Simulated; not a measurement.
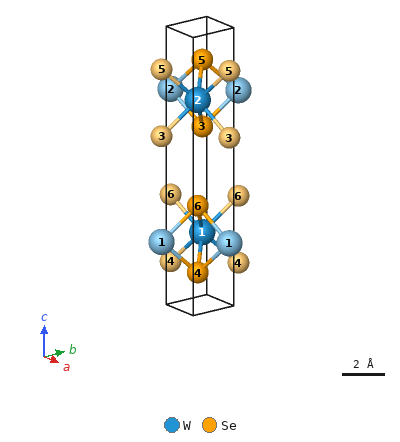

*The structure as given in the input (ball-and-stick view of the cell of the calculation, seen slightly off an axis; neighbours outside the cell are drawn fainter; atoms are numbered from 1 in the order of the input). An atom can appear more than once, as a periodic image.*

## Phonon calculation of WSe2 (part 1 of 2)

- system: WSe2 (6 atoms in the cell)
- method: DFT, r2SCAN, all-electron LAPW, scalar-relativistic; harmonic phonons by finite displacements, no spin polarisation

The structure derives from an entry of the Crystallography Open Database. It belongs to a series of runs on one base structure; here: volume scaled by 1.015. Figures and captions count atoms from 1; the log counts them from 0 in places.

The input
```yaml
crystal:
  lattice:
    - [3.3317456618, 0.0, 0.0]
    - [-1.6658728309, 2.88537638207, 0.0]
    - [0.0, 0.0, 13.78082872889]
  atoms:
    - { symbol: W, position: [0.333333333333, 0.666666666667, 0.25] }
    - { symbol: W, position: [0.666666666667, 0.333333333333, 0.75] }
    - { symbol: Se, position: [0.333333333333, 0.666666666667, 0.629808651851] }
    - { symbol: Se, position: [0.666666666667, 0.333333333333, 0.129808651851] }
    - { symbol: Se, position: [0.333333333333, 0.666666666667, 0.870191348149] }
    - { symbol: Se, position: [0.666666666667, 0.333333333333, 0.370191348149] }
kpoints:
  mp_grid: { grid: [6, 6, 2] }
scf:
  occupations: { method: fixed }
hamiltonian:
  xc: r2scan
  pseudopotentials: { kind: all_electron, lapw: { basis_error: 0.001 } }
phonons:
  supercell: [1, 1, 1]
```

Run on 2 threads of Intel Xeon (Granite Rapids), 32 GiB of memory available, shared host.

Launch command:
```bash
dft run input.yaml --threads 2 --pin off --max-ram 6144MiB --backend cpu --events-out ev --progress --plain --runs-dir out
```

The program's output
```
LAPW: plane waves up to 9.393 Å⁻¹, error target 1.0e-3 eV per atom; small_component_spin mean_spin; Se in spheres of 1.173 Å, 24 of its electrons in bands, Dirac shells []; W in spheres of 1.290 Å, 44 of its electrons in bands, Dirac shells [] (how accurate: hamiltonian.pseudopotentials.lapw.basis_error, Limitations)
Engine: dft, x86_64-unknown-linux-gnu
Pseudopotentials: kind: all_electron
Pseudopotential: W, LAPW, valence charge 44, lapw/all_electron/scalar/gaussian/W, Koelling and Harmon's equation, gaussian nucleus
Pseudopotential: Se, LAPW, valence charge 24, lapw/all_electron/scalar/gaussian/Se, Koelling and Harmon's equation, gaussian nucleus
Functional definition: r2SCAN
  parameter k0 = 0.174
  parameter k1 = 0.065
  parameter a1 = 4.9479
  exchange = r2scan_x(k0 = k0, k1 = k1, a1 = a1)
  correlation = r2scan_c
davidson cushion auto → on  (no smearing: the cushion is to keep the highest requested band from converging to the state above it; pin scf.eigensolver.cushion to override)
Crystal: 6 atoms, lattice volume = 132.480 Å³
Basis set: ecut = 336.1388175912578 eV, 1817 PW (Γ), exchange–correlation at level 3
Bands: 111, of which v1, the nominal top of the filled ones, is band 92 counted from 1 (91 counted from 0)
Symmetry: 24 space group operations
k-points: 14 of 72
Non-local potential: W, projectors of the file, none
Non-local potential: Se, projectors of the file, none
Initial density: superposition of atomic densities (chi_scale 0.1, normalization cell, long waves kept (reshape's long-wave potential 0.12 eV rms))
Initial wavefunctions: plane waves of lowest kinetic energy (no species holds an atomic orbital)
Functional: x = r2scan, c = r2scan; τ floored in thin density (d = 2e-4 eV/Å³)
iter 1 solved again at ethr=7.51e-4 eV; its pass at ethr=1.00e-1 eV (dr2=1.38e0 eV) is discarded
SCF iter   1: F=—  HF=-1143053.952400 eV  |F-HF|=—  |Δ(HF+E_count)|=         —  Δρ=2.70e-2  dr2=1.38e0  dr2_τ=1.98e0  ethr=7.51e-4  ⟨swp⟩=2.5  Hψ=9618  notcnv=0
preconditioner: auto → Resta (q_TF=auto, 2.882 Å⁻¹)  ε∞=2.3  [insulator: Δε(μ)=1.189 eV  Ē_g=22.274 eV  n_scr=66 (ndim 8)  ℏωp=25.8 eV  f_vac=0.210  ε∞_Penn≈2.3]
SCF iter   2: F=—  HF=-1143053.878417 eV  |F-HF|=—  |Δ(HF+E_count)|=   7.40e-2  Δρ=1.42e-2  dr2=3.92e-1  dr2_τ=1.05e-1  ethr=7.51e-4  ⟨swp⟩=3.0  Hψ=4710  notcnv=0
SCF iter   3: F=—  HF=-1143054.007141 eV  |F-HF|=—  |Δ(HF+E_count)|=   1.29e-1  Δρ=9.97e-3  dr2=3.33e-1  dr2_τ=2.18e0  ethr=2.13e-4  ⟨swp⟩=3.1  Hψ=4866  notcnv=0
iter 4 solved again at ethr=5.65e-6 eV; its pass at ethr=1.81e-4 eV (dr2=1.04e-2 eV) is discarded
SCF iter   4: F=—  HF=-1143053.934750 eV  |F-HF|=—  |Δ(HF+E_count)|=   7.24e-2  Δρ=2.75e-3  dr2=1.04e-2  dr2_τ=1.85e-3  ethr=5.65e-6  ⟨swp⟩=2.0  Hψ=8019  notcnv=0
SCF iter   5: F=—  HF=-1143053.941680 eV  |F-HF|=—  |Δ(HF+E_count)|=         —  Δρ=6.77e-4  dr2=7.14e-4  dr2_τ=4.49e-2  ethr=5.65e-6  ⟨swp⟩=3.0  Hψ=4982  notcnv=0
the basis was enlarged: its passes take 3.3 MiB over the memory plan, 2 of 2 planned eigensolver slots
SCF iter   6: F=—  HF=-1143053.941704 eV  |F-HF|=—  |Δ(HF+E_count)|=   2.44e-5  Δρ=2.62e-4  dr2=1.08e-4  dr2_τ=1.27e-3  ethr=3.88e-7  ⟨swp⟩=3.0  Hψ=5032  notcnv=0
SCF iter   7: F=—  HF=-1143053.941824 eV  |F-HF|=—  |Δ(HF+E_count)|=   1.20e-4  Δρ=7.51e-5  dr2=9.90e-6  dr2_τ=2.99e-5  ethr=5.88e-8  ⟨swp⟩=3.4  Hψ=5100  notcnv=0
SCF iter   8: F=—  HF=-1143053.941828 eV  |F-HF|=—  |Δ(HF+E_count)|=   3.68e-6  Δρ=3.35e-5  dr2=1.83e-6  dr2_τ=1.40e-5  ethr=5.38e-9  ⟨swp⟩=3.0  Hψ=5005  notcnv=0
SCF iter   9: F=—  HF=-1143053.941830 eV  |F-HF|=—  |Δ(HF+E_count)|=   2.08e-6  Δρ=1.24e-5  dr2=4.30e-7  dr2_τ=1.68e-6  ethr=9.94e-10  ⟨swp⟩=3.6  Hψ=5169  notcnv=0
SCF iter  10: F=—  HF=-1143053.941830 eV  |F-HF|=—  |Δ(HF+E_count)|=   3.40e-8  Δρ=4.86e-6  dr2=8.96e-8  dr2_τ=1.56e-8  ethr=2.34e-10  ⟨swp⟩=3.0  Hψ=4853  notcnv=0
SCF iter  11: F=—  HF=-1143053.941830 eV  |F-HF|=—  |Δ(HF+E_count)|=   1.37e-8  Δρ=1.14e-6  dr2=2.23e-9  dr2_τ=6.82e-10  ethr=4.87e-11  ⟨swp⟩=3.0  Hψ=4908  notcnv=0
SCF iter  12: F=-1143053.941830 eV  HF=-1143053.941830 eV  |F-HF|=1.16e-9  |Δ(HF+E_count)|=   2.79e-9  Δρ=3.60e-7  dr2=2.60e-10  dr2_τ=7.99e-10  ethr=3.11e-11 (applied; sched 1.21e-12)  ⟨swp⟩=3.0  Hψ=4713  notcnv=0
SCF 1 converged in 12 iterations: F = -1143053.941830 eV  dr2 = 2.60e-10
Initial density: handed on by an earlier stage of this run
Initial wavefunctions: those handed on with the density
iter 1 solved again at ethr=1.00e-12 eV; its pass at ethr=1.00e-1 eV (dr2=2.79e-10 eV) is discarded
SCF iter   1: F=—  HF=-1143053.941831 eV  |F-HF|=—  |Δ(HF+E_count)|=         —  Δρ=3.54e-7  dr2=2.77e-10  dr2_τ=8.25e-10  ethr=2.42e-11 (applied; sched 1.00e-12)  ⟨swp⟩=3.0  Hψ=6756  notcnv=0
preconditioner: auto → Resta (q_TF=auto, 2.882 Å⁻¹)  ε∞=2.3  [insulator: Δε(μ)=1.338 eV  Ē_g=22.386 eV  n_scr=66 (ndim 8)  ℏωp=25.8 eV  f_vac=0.235  ε∞_Penn≈2.3]
SCF iter   2: F=-1143053.941830 eV  HF=-1143053.941830 eV  |F-HF|=9.31e-10  |Δ(HF+E_count)|=   1.27e-6  Δρ=2.65e-7  dr2=1.42e-10  dr2_τ=2.28e-10  ethr=3.19e-11 (applied; sched 1.00e-12)  ⟨swp⟩=3.0  Hψ=4814  notcnv=0
SCF 2 converged in 2 iterations: F = -1143053.941830 eV  dr2 = 1.42e-10
Symmetry: 1 space group operations
k-points: 40 of 72 (time reversal used)
Initial wavefunctions: plane waves of lowest kinetic energy (no species holds an atomic orbital; no wavefunctions were taken with the density)
iter 1 solved again at ethr=9.05e-7 eV; its pass at ethr=1.00e-1 eV (dr2=1.67e-3 eV) is discarded
SCF iter   1: F=—  HF=-1143053.940891 eV  |F-HF|=—  |Δ(HF+E_count)|=         —  Δρ=4.25e-4  dr2=1.64e-3  dr2_τ=7.67e-5  ethr=9.05e-7  ⟨swp⟩=5.0  Hψ=33298  notcnv=0
preconditioner: auto → Resta (q_TF=auto, 2.882 Å⁻¹)  ε∞=2.3  [insulator: Δε(μ)=1.337 eV  Ē_g=22.386 eV  n_scr=66 (ndim 8)  ℏωp=25.8 eV  f_vac=0.234  ε∞_Penn≈2.3]
SCF iter   2: F=—  HF=-1143053.940914 eV  |F-HF|=—  |Δ(HF+E_count)|=   2.31e-5  Δρ=3.31e-4  dr2=2.07e-3  dr2_τ=1.52e-4  ethr=8.90e-7  ⟨swp⟩=3.0  Hψ=14609  notcnv=0
iter 3 solved again at ethr=3.03e-8 eV; its pass at ethr=8.90e-7 eV (dr2=5.57e-5 eV) is discarded
SCF iter   3: F=—  HF=-1143053.940717 eV  |F-HF|=—  |Δ(HF+E_count)|=   1.97e-4  Δρ=1.69e-4  dr2=5.57e-5  dr2_τ=2.37e-6  ethr=3.03e-8  ⟨swp⟩=2.0  Hψ=23793  notcnv=0
SCF iter   4: F=—  HF=-1143053.940718 eV  |F-HF|=—  |Δ(HF+E_count)|=   1.28e-6  Δρ=6.55e-5  dr2=5.85e-6  dr2_τ=1.20e-6  ethr=3.03e-8  ⟨swp⟩=3.0  Hψ=13784  notcnv=0
SCF iter   5: F=—  HF=-1143053.940720 eV  |F-HF|=—  |Δ(HF+E_count)|=   1.92e-6  Δρ=1.77e-5  dr2=3.60e-7  dr2_τ=1.64e-7  ethr=3.18e-9  ⟨swp⟩=3.0  Hψ=14426  notcnv=0
SCF iter   6: F=—  HF=-1143053.940721 eV  |F-HF|=—  |Δ(HF+E_count)|=   3.37e-7  Δρ=5.48e-6  dr2=7.20e-8  dr2_τ=2.81e-7  ethr=1.96e-10  ⟨swp⟩=3.0  Hψ=14572  notcnv=0
SCF iter   7: F=—  HF=-1143053.940721 eV  |F-HF|=—  |Δ(HF+E_count)|=   1.49e-8  Δρ=3.35e-6  dr2=4.02e-8  dr2_τ=1.28e-7  ethr=3.91e-11  ⟨swp⟩=3.0  Hψ=14240  notcnv=0
SCF iter   8: F=—  HF=-1143053.940721 eV  |F-HF|=—  |Δ(HF+E_count)|=   3.26e-9  Δρ=1.25e-6  dr2=2.14e-9  dr2_τ=3.08e-9  ethr=3.08e-11 (applied; sched 2.18e-11)  ⟨swp⟩=2.4  Hψ=13344  notcnv=0
SCF iter   9: F=-1143053.940721 eV  HF=-1143053.940721 eV  |F-HF|=4.66e-10  |Δ(HF+E_count)|=   3.26e-9  Δρ=4.54e-7  dr2=3.00e-10  dr2_τ=3.40e-10  ethr=3.05e-11 (applied; sched 1.16e-12)  ⟨swp⟩=2.0  Hψ=13320  notcnv=0
SCF 3 converged in 9 iterations: F = -1143053.940721 eV  dr2 = 3.00e-10
Symmetry: 2 space group operations
k-points: 26 of 72 (time reversal used)
iter 1 solved again at ethr=4.15e-7 eV; its pass at ethr=1.00e-1 eV (dr2=7.63e-4 eV) is discarded
SCF iter   1: F=—  HF=-1143053.941339 eV  |F-HF|=—  |Δ(HF+E_count)|=         —  Δρ=3.49e-4  dr2=7.34e-4  dr2_τ=9.34e-5  ethr=4.15e-7  ⟨swp⟩=5.3  Hψ=22060  notcnv=0
preconditioner: auto → Resta (q_TF=auto, 2.882 Å⁻¹)  ε∞=2.3  [insulator: Δε(μ)=1.309 eV  Ē_g=22.390 eV  n_scr=66 (ndim 8)  ℏωp=25.8 eV  f_vac=0.235  ε∞_Penn≈2.3]
SCF iter   2: F=—  HF=-1143053.941301 eV  |F-HF|=—  |Δ(HF+E_count)|=   3.83e-5  Δρ=2.52e-4  dr2=6.25e-4  dr2_τ=2.67e-4  ethr=3.99e-7  ⟨swp⟩=3.1  Hψ=9492  notcnv=0
iter 3 solved again at ethr=2.42e-8 eV; its pass at ethr=3.39e-7 eV (dr2=4.46e-5 eV) is discarded
SCF iter   3: F=—  HF=-1143053.941230 eV  |F-HF|=—  |Δ(HF+E_count)|=   7.05e-5  Δρ=1.28e-4  dr2=4.46e-5  dr2_τ=5.67e-6  ethr=2.42e-8  ⟨swp⟩=2.0  Hψ=15286  notcnv=0
SCF iter   4: F=—  HF=-1143053.941226 eV  |F-HF|=—  |Δ(HF+E_count)|=   4.88e-6  Δρ=6.07e-5  dr2=1.76e-5  dr2_τ=5.04e-6  ethr=2.42e-8  ⟨swp⟩=3.0  Hψ=9340  notcnv=0
SCF iter   5: F=—  HF=-1143053.941224 eV  |F-HF|=—  |Δ(HF+E_count)|=   1.62e-6  Δρ=2.32e-5  dr2=1.05e-6  dr2_τ=2.16e-6  ethr=9.57e-9  ⟨swp⟩=3.0  Hψ=9048  notcnv=0
SCF iter   6: F=—  HF=-1143053.941224 eV  |F-HF|=—  |Δ(HF+E_count)|=   1.47e-7  Δρ=9.44e-6  dr2=1.20e-7  dr2_τ=3.44e-7  ethr=5.70e-10  ⟨swp⟩=3.0  Hψ=8960  notcnv=0
SCF iter   7: F=—  HF=-1143053.941224 eV  |F-HF|=—  |Δ(HF+E_count)|=   6.54e-8  Δρ=2.91e-6  dr2=1.31e-8  dr2_τ=2.33e-8  ethr=6.50e-11  ⟨swp⟩=3.0  Hψ=9421  notcnv=0
SCF iter   8: F=—  HF=-1143053.941224 eV  |F-HF|=—  |Δ(HF+E_count)|=   9.31e-9  Δρ=1.58e-6  dr2=7.74e-9  dr2_τ=2.70e-8  ethr=3.13e-11 (applied; sched 7.10e-12)  ⟨swp⟩=3.0  Hψ=8868  notcnv=0
SCF iter   9: F=-1143053.941224 eV  HF=-1143053.941224 eV  |F-HF|=1.16e-9  |Δ(HF+E_count)|=   2.79e-9  Δρ=5.72e-7  dr2=4.94e-10  dr2_τ=5.00e-10  ethr=3.05e-11 (applied; sched 4.21e-12)  ⟨swp⟩=2.0  Hψ=8658  notcnv=0
SCF 4 converged in 9 iterations: F = -1143053.941224 eV  dr2 = 4.94e-10
iter 1 solved again at ethr=4.17e-7 eV; its pass at ethr=1.00e-1 eV (dr2=7.67e-4 eV) is discarded
```

The r2SCAN phonon run behind this took 4.9 min of wall time on 2 threads of Intel Xeon 6975P-C (Granite Rapids). The machine was shared with other jobs. The program was a development build.
